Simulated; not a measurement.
# Na_i (8-fold void) in NaF (Fm-3m), charge +1

One charge state (+1) of a self-interstitial in NaF (Fm-3m), run in a cell of 54 host atoms with 1 Na put in.

Main program and level: unnamed code; plane-wave PAW DFT, PBEsol, HSE06 and PBE0 form with 0.526 exact exchange; relaxation and single points of a defect supercell at fixed charge in a uniform background.

## 1. Starting point

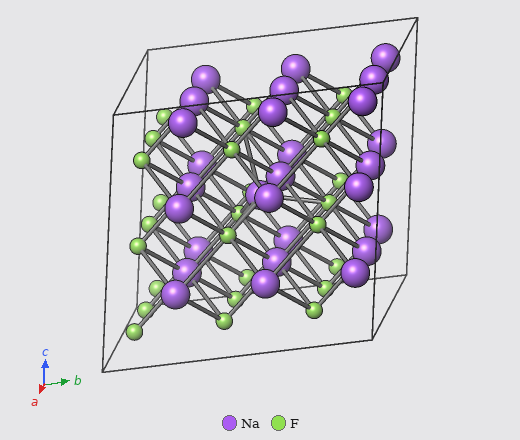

The starting structure, seen from a free direction (sodium purple, fluorine green). Bonds to atoms that aren't drawn are left out.

The cell holds 55 atoms: 28 Na and 27 F. Cell: a = 9.816 Å, b = 9.816 Å, c = 9.816 Å, α = 60.0°, β = 60.0°, γ = 60.0°. It derives from NaF (space group Fm-3m). Nearest the centre at fractional (0.250, 0.250, 0.917): Na55 at 0.00 Å, Na25 at 2.00 Å, F6 at 2.00 Å, Na29 at 2.00 Å, F12 at 2.00 Å, Na7 at 2.00 Å, Na19 at 2.00 Å, F24 at 2.00 Å. The cell carries charge +1.

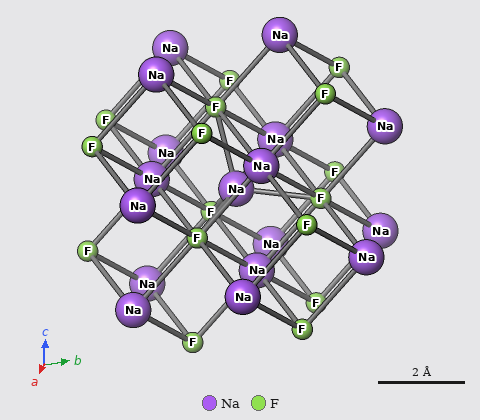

The atoms within 5 Å of the centre.

Coordinates:

```xyz
55
Lattice="0.0000 6.9412 6.9412 6.9412 0.0000 6.9412 6.9412 6.9412 0.0000" Properties=species:S:1:pos:R:3 pbc="T T T"
Na    0.0000    0.0000    0.0000
F     2.3138    2.3138    2.3138
Na    2.3137    2.3137    0.0000
F     4.6275    4.6275    2.3138
Na    4.6275    4.6275    0.0000
F     6.9412    6.9412    2.3138
Na    2.3137    0.0000    2.3137
F     4.6275    2.3138    4.6275
Na    4.6274    2.3137    2.3137
F     6.9412    4.6275    4.6275
Na    6.9412    4.6275    2.3137
F     9.2550    6.9412    4.6275
Na    4.6275    0.0000    4.6275
F     6.9412    2.3138    6.9412
Na    6.9412    2.3137    4.6275
F     9.2550    4.6275    6.9412
Na    9.2550    4.6275    4.6275
F    11.5687    6.9412    6.9412
Na    0.0000    2.3137    2.3137
F     2.3138    4.6275    4.6275
Na    2.3137    4.6274    2.3137
F     4.6275    6.9412    4.6275
Na    4.6275    6.9412    2.3137
F     6.9412    9.2550    4.6275
Na    2.3137    2.3137    4.6274
F     4.6275    4.6275    6.9412
Na    4.6274    4.6274    4.6274
F     6.9412    6.9412    6.9412
Na    6.9412    6.9412    4.6274
F     9.2550    9.2550    6.9412
Na    4.6275    2.3137    6.9412
F     6.9412    4.6275    9.2550
Na    6.9412    4.6274    6.9412
F     9.2550    6.9412    9.2550
Na    9.2550    6.9412    6.9412
F    11.5687    9.2550    9.2550
Na    0.0000    4.6275    4.6275
F     2.3138    6.9412    6.9412
Na    2.3137    6.9412    4.6275
F     4.6275    9.2550    6.9412
Na    4.6275    9.2550    4.6275
F     6.9412   11.5687    6.9412
Na    2.3137    4.6275    6.9412
F     4.6275    6.9412    9.2550
Na    4.6274    6.9412    6.9412
F     6.9412    9.2550    9.2550
Na    6.9412    9.2550    6.9412
F     9.2550   11.5687    9.2550
Na    4.6275    4.6275    9.2550
F     6.9412    6.9412   11.5687
Na    6.9412    6.9412    9.2550
F     9.2550    9.2550   11.5687
Na    9.2550    9.2550    9.2550
F    11.5687   11.5687   11.5687
Na    8.0981    8.0981    3.4706
```

Known beforehand: the electronic dielectric constant, 1.90, and the static one, 5.29, computed on the host (DFPT, PBEsol).

The cell's shortest repeat is 9.8 Å.

## 2. Relaxing the atoms, PBEsol

Each atom starts 0.05 Å or so off its site in a random direction: a symmetric start keeps its symmetry, and would miss off-centre moves and Jahn–Teller distortions. Forces are taken at one point at (¼, ¼, ¼). The cell holds 1 electron fewer than the neutral one, with a uniform background that keeps it neutral on the whole.

The input, qp1.relax/input.yaml:

```yaml
crystal:
  lattice:
    - [0.0, 2.31374787, 2.31374787]
    - [2.31374787, 0.0, 2.31374787]
    - [2.31374787, 2.31374787, 0.0]
  atoms:
    - { symbol: Na, position: [0.0, 0.0, 0.0] }
    - { symbol: F, position: [0.5, 0.5, 0.5] }
  supercell: [3, 3, 3]
  defects: [{ interstitial: { symbol: Na, position: [0.25, 0.25, 0.916667] } }]
total_charge: 1
basis:
  ecutwfc: 420
  xc_grid: 2
hamiltonian:
  xc: pbesol
kpoints:
  mp_grid: { grid: [1, 1, 1], shift: [0.25, 0.25, 0.25] }
scf:
  occupations: { method: fixed }
  max_iter: 100
output:
  forces: true
  charged_corrections:
    epsilon: 1.9
    static_epsilon: 5.29
    defect_position: [0.25, 0.25, 0.916667]
relax:
  f_tol: 0.02
  max_steps: 60
  random_displacement: { amplitude: 0.05, seed: 7743 }
checkpoint:
  write: "../qp1.relax.run"
  compress: false
  write_wavefunctions: true
  write_every: 100000
```

Started as:

```
$ dft run input.yaml --threads 32 --pin off --max-ram 84787MiB --backend cuda --events-out ev --progress --plain --runs-dir out --max-vram 78GiB
```

Numbers of over 12 decimals in the logs are rounded to 6 here.

Output:

```text
[... repeated set-up lines and file paths are left out, and long positions are rounded to six places ...]
Engine: dft, aarch64-unknown-linux-gnu
Pseudopotentials: kind: paw
Pseudopotential: Na, paw, valence charge 9, recommended cutoff 420 eV (normal), Na.paw
Pseudopotential: F, paw, valence charge 7, recommended cutoff 420 eV (normal), F.paw
Functional definition: PBEsol
  exchange = pbesol_x
  correlation = pbesol_c
device memory: the entry about to start is reckoned to put 3.3 GiB on a device that reports 182.5 GiB free (of which the cap on the GPU budget leaves the run 78.0 GiB)
GPU FFT provider: cuFFT
GPU libraries: cuBLAS 13.8.1, cuFFT 12.4.0, cuSOLVER 12.3.2
GPU matrix products: emulated (plane waves: as basis.precision tells), large ones in fixed point in workspaces of 1.00 GiB
Crystal: 55 atoms, lattice volume = 668.870 Å³
Basis set: ecut = 420 eV, 13107 PW (Γ), exchange–correlation on 144×144×144 points (8 copies of the dense FFT grid, shifted against one another)
Bands: 275, of which v1, the nominal top of the filled ones, is band 220 counted from 1 (219 counted from 0)
Symmetry: 1 space group operations
k-points: 1
Non-local potential: Na, projectors of the file, l = 0: 3, l = 1: 2, l = 2: 1
Non-local potential: F, projectors of the file, l = 0: 2, l = 1: 2, l = 2: 1
PAW form: soft (Blöchl's): semilocal exchange-correlation on the pseudo side does not see the compensation charge
PAW frozen core: Na, regenerated for the run's functional, and the local potential with it (the file was generated under x = pbe(κ = 0.804, μ = 0.219515), c = pbe(β = 0.066725))
PAW frozen core: F, regenerated for the run's functional, and the local potential with it (the file was generated under x = pbe(κ = 0.804, μ = 0.219515), c = pbe(β = 0.066725))
PAW one-centre angular grid: Na, 110 points (default); XC on 64 Gauss nodes
PAW one-centre angular grid: F, 110 points (default); XC on 64 Gauss nodes
Initial density: superposition of atomic densities (neutral atoms scaled as one to the charged cell's electrons: chi_scale 0, normalization atom), corrected by the library's trained network
Initial wavefunctions: pseudopotential atomic-orbital guess
GPU buffer pool allocated for 373248 grid points (all kernels)
GPU transforms: local potential and band sums: pruned to the plane-wave sphere, on 72×72×72
Functional: x = pbesol(κ = 0.804, μ = 0.123457), c = pbesol(β = 0.046)
SCF iter   1: F=—  HF=-63008.644845 eV  |Δ(HF+E_count)|=         —  Δρ=3.22e-2  dr2=4.01e0  Hψ=916
preconditioner: auto → Resta (q_TF=auto, 2.544 Å⁻¹)  ε∞=2.4  [insulator: Δε(μ)=4.519 eV  Ē_g=23.479 eV  n_scr=168 (ndim 8)  ℏωp=28.1 eV  f_vac=0.114  ε∞_Penn≈2.4]
SCF iter   2: F=—  HF=-63007.945032 eV  |Δ(HF+E_count)|=   7.00e-1  Δρ=1.52e-2  dr2=8.73e-1  Hψ=488
SCF iter   3: F=—  HF=-63007.889448 eV  |Δ(HF+E_count)|=   5.56e-2  Δρ=6.05e-3  dr2=2.21e-1  Hψ=472
SCF iter   4: F=—  HF=-63007.892345 eV  |Δ(HF+E_count)|=   2.90e-3  Δρ=1.24e-3  dr2=9.34e-3  Hψ=418
SCF iter   5: F=—  HF=-63007.894772 eV  |Δ(HF+E_count)|=   2.43e-3  Δρ=6.62e-4  dr2=1.91e-3  Hψ=488
SCF iter   6: F=—  HF=-63007.894710 eV  |Δ(HF+E_count)|=   6.27e-5  Δρ=2.64e-4  dr2=3.06e-4  Hψ=419
SCF iter   7: F=—  HF=-63007.894691 eV  |Δ(HF+E_count)|=   1.85e-5  Δρ=4.92e-5  dr2=1.30e-5  Hψ=417
SCF iter   8: F=-63007.894705 eV  HF=-63007.894706 eV  |Δ(HF+E_count)|=   1.46e-5  Δρ=1.53e-5  dr2=1.00e-6  Hψ=719
SCF 1 converged in 8 iterations: F = -63007.894705 eV  dr2 = 1.00e-6
  greatest PAW one-centre occupation: 1.002 electrons in one spin orbital (limit 2), on the Na atom at site 54 (counted from 0), in its partial waves of l = 1
relax step   1: F+E_penalty+E_count = -63007.89470545 eV  Δ(F+E_penalty+E_count) = +0.000e0 eV  max|allowed force component| = 2.094e0 eV/Å  Δτ_max = 0.0000 Å  (8 SCF iters, dr2 threshold 1.00e-5 eV, accepted)
[... the SCF cycles and remarks between the steps are left out from here to the last step ...]
relax step   2: F+E_penalty+E_count = -63009.36954022 eV  Δ(F+E_penalty+E_count) = -1.475e0 eV  max|allowed force component| = 1.414e0 eV/Å  Δτ_max = 0.1007 Å  (6 SCF iters, dr2 threshold 1.00e-4 eV, accepted)
relax step   3: F+E_penalty+E_count = -63010.55663408 eV  Δ(F+E_penalty+E_count) = -1.187e0 eV  max|allowed force component| = 4.737e-1 eV/Å  Δτ_max = 0.2000 Å  (6 SCF iters, dr2 threshold 1.00e-4 eV, accepted)
relax step   4: F+E_penalty+E_count = -63010.75352367 eV  Δ(F+E_penalty+E_count) = -1.969e-1 eV  max|allowed force component| = 1.960e-2 eV/Å  Δτ_max = 0.1321 Å  (6 SCF iters, dr2 threshold 2.52e-5 eV, accepted)
iter 1 solved again at ethr=1.11e-9 eV; its pass at ethr=3.10e-3 eV (dr2=4.87e-6 eV) is discarded
SCF iter   1: F=—  HF=-63010.753160 eV  |Δ(HF+E_count)|=         —  Δρ=2.59e-5  dr2=4.91e-6  Hψ=671
SCF iter   2: F=—  HF=-63010.753524 eV  |Δ(HF+E_count)|=   3.64e-4  Δρ=1.48e-5  dr2=1.95e-6  Hψ=445
SCF iter   3: F=—  HF=-63010.753525 eV  |Δ(HF+E_count)|=   6.53e-7  Δρ=1.02e-5  dr2=6.50e-7  Hψ=417
SCF iter   4: F=-63010.753525 eV  HF=-63010.753525 eV  |Δ(HF+E_count)|=   8.53e-8  Δρ=2.75e-6  dr2=2.74e-8  Hψ=906
SCF 5 converged in 4 iterations: F = -63010.753525 eV  dr2 = 2.74e-8
relax step   5: F+E_penalty+E_count = -63010.75352463 eV  Δ(F+E_penalty+E_count) = -9.552e-7 eV  max|allowed force component| = 1.954e-2 eV/Å  Δτ_max = 0.0000 Å  (4 SCF iters, accepted)
NSCF: frozen V_eff on 1 k-points
the band table was solved once a step of the walk had ended and its energy, with any forces and stress, was formed, with the checks that follow a solve (1226 applications of the Hamiltonian). They found nothing against the state; [...]
SCF converged after 4 iterations
Free energy (F): -63010.753525 eV
Harris-Foulkes:  -63010.753525 eV  (|F-HF|=1.26e-8)
Internal energy: -63010.753525 eV  (E = F + TS)
E sigma→0 (E₀):  -63010.753525 eV
Fermi energy:    1.223726 eV
--- Per-component energies (eV) ---
  E_band       = -6394.139120
  E_kinetic    = 8991.920863
  E_local      = -46583.930384  (includes V_loc(G=0)·N_el)
  E_nonlocal   = 5241.976268
  E_hartree    = 16489.894472
  E_xc         = -3223.707158
  E_vxc        = -4161.947886  (∫ρ·V_xc dr)
  E_paw        = -12322.958270  (= ΣΔE_a)
  E_vpaw       = -2862.001278  (= ΣTr[D̂ρ^β])
  E_aug_tail   = 0.053867  (compensation charges beyond the density's cutoff)
  E_ewald      = -31606.680559
  E_core_change = 2.677377  (= ΣΔE_core)
  E_smearing   = -0.000000  (= −TS)
  E_closure    = 0.000000  (closes the sum)
  E_deformation_potential = 13.333939  (in the stress; not in F)
  Σ components = -63010.753525   (vs F -63010.753525, Δ=0.00e0)
--- Forces (eV/Å), atoms counted from 1 ---
  atom   1  Na     0.00075822     0.00031113     0.00116287
  atom   2  F      0.01369725     0.01090751    -0.01299928
  [... 3 atoms left out ...]
  atom   6  F     -0.01920935    -0.01953765    -0.01757536
  [... 49 more lines of this table ...]
  max |Σ_I F_I| component: 8.46e-6 eV/Å
--- Charged-cell corrections in eV (Makov–Payne, q = +1.000 e, ε = 5.290) ---
  F (periodic)     = -63010.753525  (uncorrected; the corrections below are reported, never added to it)
  E_corr1          = +0.449495  (monopole, q²α_M/2εL)
  F Makov-Payne    = -63010.304029  (F + E_corr1; no measured alignment; for a localised charge, not one spread in a band: unchecked)
  no potential alignment in this run, which stands beside a crystal: run the host's input off dft write-host-input, and read the two finished runs by dft place-levels (neither reads a slab, a wire or a sheet, whose cell leaves a vacuum)
--- Band table (eV) ---
  k-point 0: bands = ["-46.9214", "-46.2912", "-46.2845", "-46.2758", "-46.2716", "-45.5260", "-45.5222", "-45.5214", "-45.5207", [... rest cut ...]
--- Relaxed structure (5 steps of the walk, 5 accepted, 0 SCFs on fresh bases) ---
  F+E_penalty+E_count = -63010.75352463 eV   max|allowed force component| = 1.954e-2 eV/Å
  atoms:
    - { symbol: Na, position: [-0.003229, -0.002984, 0.001320] }
    - { symbol: F, position: [0.164490, 0.164386, 0.172430] }
    [... 3 atoms left out ...]
    - { symbol: F, position: [0.164700, 0.165096, 0.832415] }
  [... 49 more lines of this table ...]
```

It took 2.4 s on 1 × NVIDIA GB200 with 32 threads of Arm Neoverse V2, shared host; peak memory 1.3 GiB.

Step by step:

```csv
step,energy less that of the first step (eV),largest force component (eV/Å)
1,0.0000,2.0942
2,-1.4748,1.4139
3,-2.6619,0.4737
4,-2.8588,0.0196
5,-2.8588,0.0195
```

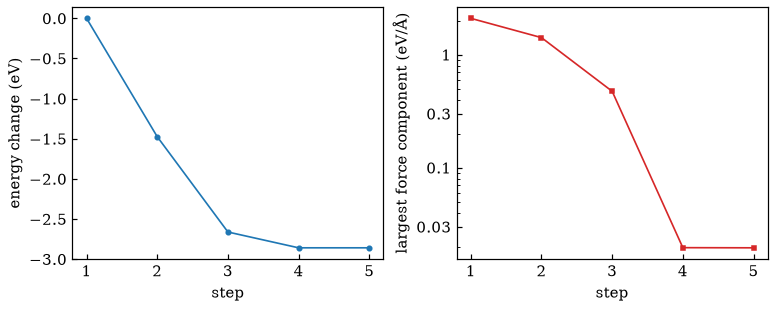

Energy and largest force along the relaxation.

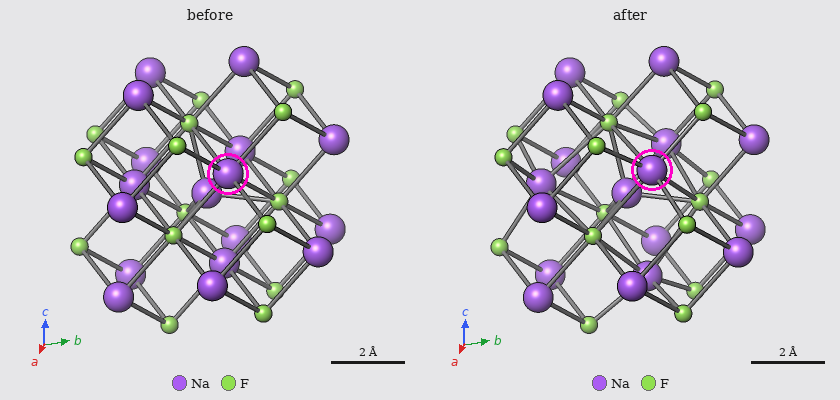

Before and after: the atoms that start within 5 Å of the centre. Na25, which moves most, is ringed if it is among them.

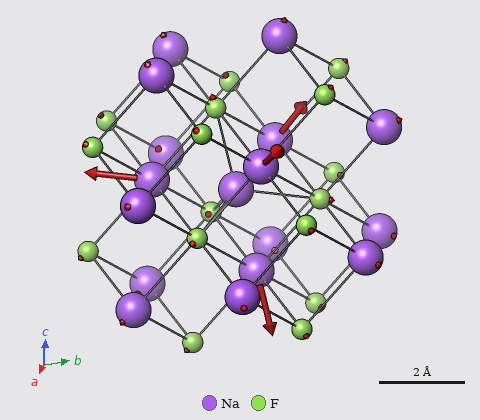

Displacements in the relaxation from the typed sites near the centre, exaggerated, the mean shift taken out; the longest in the cell stands for 0.39 Å.

The atoms that moved most (Å, from the sites as typed, ahead of the random displacement, the mean shift of all atoms taken out):

```csv
atom,dx,dy,dz,length
Na25,0.224,0.228,0.226,0.391
Na7,0.220,-0.227,-0.224,0.387
Na29,-0.222,-0.220,0.220,0.382
Na19,-0.222,0.219,-0.221,0.382
F2,0.025,0.027,-0.025,0.044
F12,0.025,-0.025,0.025,0.043
Na17,0.010,-0.039,0.012,0.042
Na21,0.010,0.038,-0.012,0.042
```

The largest force component ends at 0.0195 eV/Å, within the tolerance of 0.02 eV/Å. The energy fell by 2.86 eV, counted from the randomly displaced start.

Neighbours of Na55 at the end:

```csv
atom,distance (Å)
F2,2.041
F12,2.041
F24,2.043
F6,2.044
Na25,2.385
Na7,2.388
Na19,2.391
Na29,2.393
```

## 3. Geometry, HSE06

A change of functional changes the forces, most of all where a carrier localises, so the structure is relaxed again under HSE06.

The sampling is now the zone centre alone.

The input, qp1.hrelax/input.yaml:

```yaml
crystal:
  checkpoint: "../qp1.relax.run"
  host: checkpoint
total_charge: 1
basis:
  ecutwfc: 420
  xc_grid: 2
hamiltonian:
  xc: hse06
kpoints:
  mp_grid: { grid: [1, 1, 1] }
scf:
  occupations: { method: fixed }
  max_iter: 100
output:
  forces: true
  charged_corrections:
    epsilon: 1.9
    static_epsilon: 5.29
    defect_position: [0.25, 0.25, 0.916667]
relax:
  f_tol: 0.03
  max_steps: 40
  escape_saddle: false
checkpoint:
  read: "../qp1.relax.run"
  write: "../qp1.hrelax.run"
  compress: false
  write_wavefunctions: true
  write_every: 100000
```

Output:

```text
[...]
Warning: checkpoint.read: hamiltonian.xc differs: saved pbesol, current hse06; the SCF iterates under this deck's functional from the saved state
crystal.checkpoint: the structure is that of <dir>, a `relax` run, at its step 5: its result, under pbesol at a charge of 1 e; 55 atoms read, 0 with a starting moment; this deck's functional is hse06; crystal.structure_sha256 for this input is
exact exchange: scf.exx.singularity resolves to wigner_seitz, which cuts the screened interaction at the faces of the exchange supercell's Wigner-Seitz cell, so that each pair interacts once, at the shortest of its separations (the periodic images that this [...]
[...]
davidson cushion auto → on  (no smearing: the cushion is to keep the highest requested band from converging to the state above it; pin scf.eigensolver.cushion to override)
[...]
GPU FFT provider: cuFFT
GPU libraries: cuBLAS 13.8.1, cuFFT 12.4.0, cuSOLVER 12.3.2
[...]
Crystal: 55 atoms, lattice volume = 668.870 Å³
Basis set: ecut = 420 eV, 13107 PW (Γ), exchange–correlation on 144×144×144 points (8 copies of the dense FFT grid, shifted against one another)
Bands: 275, of which v1, the nominal top of the filled ones, is band 220 counted from 1 (219 counted from 0)
Symmetry: 1 space group operations
[...]
k-points: 1
[...]
GPU buffer pool allocated for 373248 grid points (all kernels)
[...]
SCF iter   7: F=-63520.484347 eV  HF=-63520.484347 eV  |Δ(HF+E_count)|=   4.16e-7  Δρ=2.36e-6  dr2=1.48e-8  Hψ=892
SCF 1 converged in 7 iterations: F = -63520.484347 eV  dr2 = 1.48e-8
[...]
Exchange kernel: α = 0.2500, screened, ω = 0.2079 Å⁻¹, Wigner–Seitz truncation, v(0) = 847.1960 eV·Å³, q-mesh 1×1×1, nearest image of the exchange supercell L = 9.82 Å, pair-density grid 40×40×40, without the augmentation charges, whose exchange is taken in [...]
Frozen-core exchange: fock
[...]
SCF iter   7: F=-63521.170309 eV  HF=-63521.170314 eV  |Δ(HF+E_count)|=   1.63e-4  Δρ=3.53e-5  dr2=1.63e-5  Hψ=890
SCF 2 stopped early in 7 iterations: F = -63521.170309 eV  dr2 = 1.63e-5
  Residual-converged pass: ⟨swp⟩=3.0  Hψ=664  notcnv=0  max |occ|·‖R‖ = 5.5e-6 eV (tolerance 6.7e-6 eV)  dr2=1.63e-5  dr2_onsite=3.91e-7  max |Δocc| = 0.0e0
hybrid outer 1: dexx = +9.130e-2 eV, tail = 1.69e-4 eV
SCF iter   1: F=—  HF=-63521.170287 eV  |Δ(HF+E_count)|=         —  Δρ=8.54e-5  dr2=3.25e-5  Hψ=690
[...]
SCF iter   4: F=-63521.170277 eV  HF=-63521.170277 eV  |Δ(HF+E_count)|=   5.21e-8  Δρ=2.30e-6  dr2=2.29e-8  Hψ=861
SCF 3 converged in 4 iterations: F = -63521.170277 eV  dr2 = 2.29e-8
[...]
hybrid outer 2: dexx = +1.796e-6 eV, tail = 8.19e-8 eV, Δε = 2.68e-3 eV (about 6.46e-5 eV left of the loop's levels), ΔF = 4.15e-4 eV/Å (tail 1.59e-4)
relax step   1: F+E_penalty+E_count = -63521.17027773 eV  Δ(F+E_penalty+E_count) = +0.000e0 eV  max|allowed force component| = 1.325e-2 eV/Å  Δτ_max = 0.0000 Å  (18 SCF iters, accepted)
hybrid SCF converged: 2 outer / 11 inner (+7 warm-up), last move |dexx| = 1.80e-6 eV, tail = 8.19e-8 eV
Stability not checked: this state was not tested for a lower state beside it, because the functional holds exact exchange (a hybrid, or Hartree-Fock), whose exchange loop this test does not read (fock_operator; see scf.lower_state_search)
Free energy (F): -63521.170278 eV
[...]
Internal energy: -63521.170278 eV  (E = F + TS)
E sigma→0 (E₀):  -63521.170278 eV
Fermi energy:    -0.352757 eV
[...]
--- Forces (eV/Å), atoms counted from 1 ---
  atom   1  Na    -0.00273368    -0.00310651    -0.00607553
  atom   2  F     -0.00458308    -0.00771652     0.00555444
  [... 3 atoms left out ...]
  atom   6  F      0.00045738    -0.00002712     0.00198581
  [... 49 more lines of this table ...]
  max |Σ_I F_I| component: 4.50e-4 eV/Å
--- Charged-cell corrections in eV (Makov–Payne, q = +1.000 e, ε = 5.290) ---
[...]
E_corr1          = +0.449495  (monopole, q²α_M/2εL)
[...]
--- Band table (eV) ---
[...]
guard bands above this table: 25 of the run's 275 bands. The solve was not asked for them (output.publish_guard_bands: true or output.eigenvalues: true publishes all)
--- Relaxed structure (1 steps of the walk, 1 accepted, 0 SCFs on fresh bases) ---
  F+E_penalty+E_count = -63521.17027773 eV   max|allowed force component| = 1.325e-2 eV/Å
  atoms:
    - { symbol: Na, position: [-0.003229, -0.002984, 0.001320] }
    - { symbol: F, position: [0.164490, 0.164386, 0.172430] }
    [... 3 atoms left out ...]
    - { symbol: F, position: [0.164700, 0.165096, 0.832415] }
  [... 49 more lines of this table ...]
```

Elapsed: 2.8 s, on 1 × NVIDIA GB200 with 32 threads; peak memory 1.4 GiB.

Hardly anything moved in the relaxation; the energy changed by under 0.2 meV an atom.

The largest force component ends at 0.0132 eV/Å, within the tolerance of 0.03 eV/Å.

[end of part 1 of 2]

[Logs are printed without paths, hosts, clocks, repeated set-up lines and the standing remarks that a program may print on its own settings, such as how far it seeks lower states.]

[Hosts, paths, dates, database ids (printed as entryN), source tags and the programs' standing remarks are cut or masked in the printed files.]

[A defect's name tells the site on which it was built; relaxed atoms can leave that site.]

[For some hosts the program warned that the k-mesh of the response run may be too coarse for force constants and the static dielectric constant; such warnings are not shown here.]
